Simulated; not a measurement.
# Fermi surface of NbCd$_{3}$ (space group Pm-3m, No. 221)

Input file:

```yaml
crystal:
  lattice:
    - [4.215, 0.0, 0.0]
    - [0.0, 4.215, 0.0]
    - [0.0, 0.0, 4.215]
  atoms:
    - { symbol: Nb, position: [0.0, 0.0, 0.0] }
    - { symbol: Cd, position: [0.0, 0.5, 0.5] }
    - { symbol: Cd, position: [0.5, 0.0, 0.5] }
    - { symbol: Cd, position: [0.5, 0.5, 0.0] }
basis:
  ecutwfc: 420
kpoints:
  mp_grid: { grid: [10, 10, 10] }
hamiltonian:
  xc: pbe
scf:
  occupations: { method: gaussian, width: 0.05 }
output:
  forces: true
  eigenvalues: true
  eigenstates:
    nscf_kmesh: { grid: [28, 28, 28] }
    top_band: c6
    de_dk: true
    localisation: true
  stress: true
checkpoint:
  write: ck
  compress: false
  write_wavefunctions: false
  write_every: 100000
```

Launched as:

```sh
dft run input.yaml --threads 1 --pin off --max-ram 3072MiB --backend cpu --events-out ev --progress --plain --runs-dir out
```

These are results of DFT PBE, scalar-relativistic, plane waves, PAW; levels and slopes on a dense k mesh at the converged density, not measurements. No spin polarisation. Mesh 28×28×28, interpolated with the band slopes. The geometry was not relaxed (residual pressure 7 GPa).

### 1. The sheets

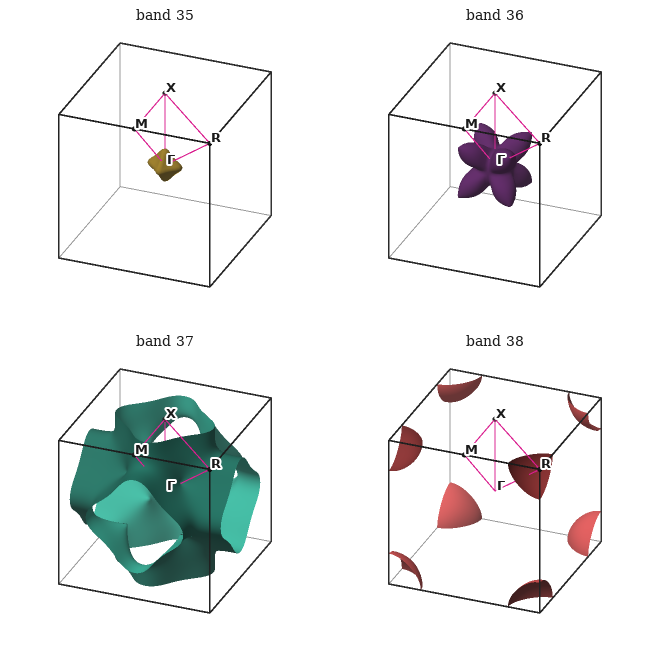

Fermi surface of this crystal. Each panel holds one band. The brighter face of a sheet looks towards empty states.

Q: Describe the Fermi surface sheet by sheet.

A: Four bands cross the Fermi level; this is a three-dimensional metal.

Band 35: one hole pocket centred at Γ (0.24 % of the zone).
Band 36: one hole pocket centred at Γ (2.5 % of the zone).
Band 37: a multiply connected open sheet, with filled and empty regions both running through the repeated zones in all directions (the band is filled at R and M and empty at Γ and X).
Band 38: one electron pocket centred at R (3.5 % of the zone).
A pocket cut by a face of the zone is counted once with the part on the opposite face.

### 2. Weight on the atoms

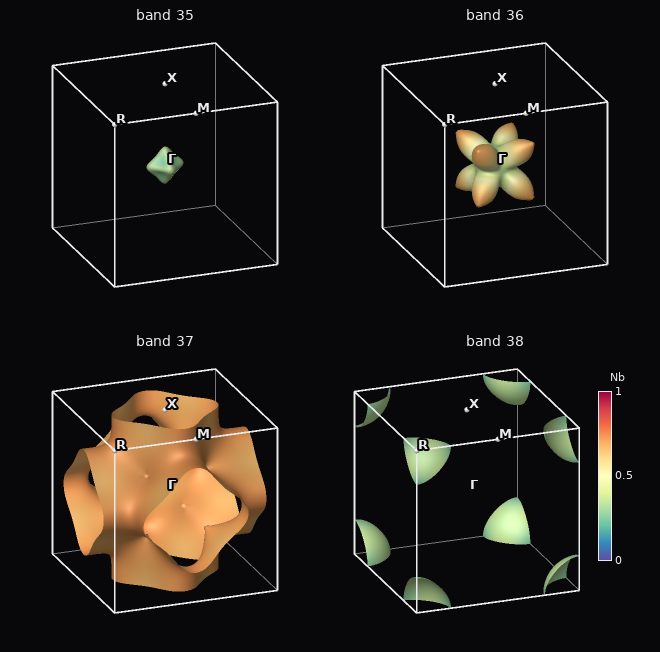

Fermi surface of this crystal, coloured by the weight of the states on Nb (Voronoi cells).

Q: How much Nb character do the sheets have, and what else?

A: Band 35: Cd (68 %) and Nb (32 %). Band 36: Nb (54 %) and Cd (46 %). Band 37: Nb (71 %) and Cd (29 %). Band 38: Cd (67 %) and Nb (33 %).

### 3. Cuts and bands

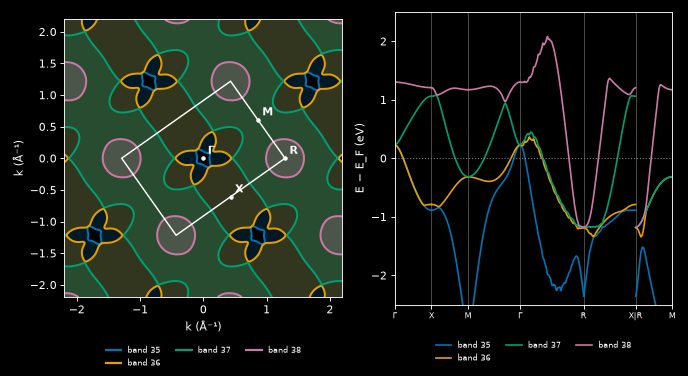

This crystal: cut through the Fermi surface in the plane through Γ, R and M, filled states shaded, and the bands that cross the Fermi level.

Q: Give each band's level at the labelled points, in eV from the Fermi level.

A:
| band | Γ | R | M | X |
| --- | --- | --- | --- | --- |
| band 35 | +0.23 | −2.36 | below | −0.89 |
| band 36 | +0.23 | −1.18 | −0.32 | −0.79 |
| band 37 | +0.23 | −1.18 | −0.32 | +1.06 |
| band 38 | +1.30 | −1.18 | +1.17 | +1.21 |

Negative values are filled states; "above" and "below" lie outside the plotted window.

Spin-orbit coupling is left out; with Nb and Cd it can split, shift or remove sheets. Necks and pockets thinner than about two mesh steps aren't resolved, so separate pockets may in truth be joined.

Cost: 77 s on 1 thread of Arm Neoverse V2, with other jobs on the host, peak memory 1.1 GiB.
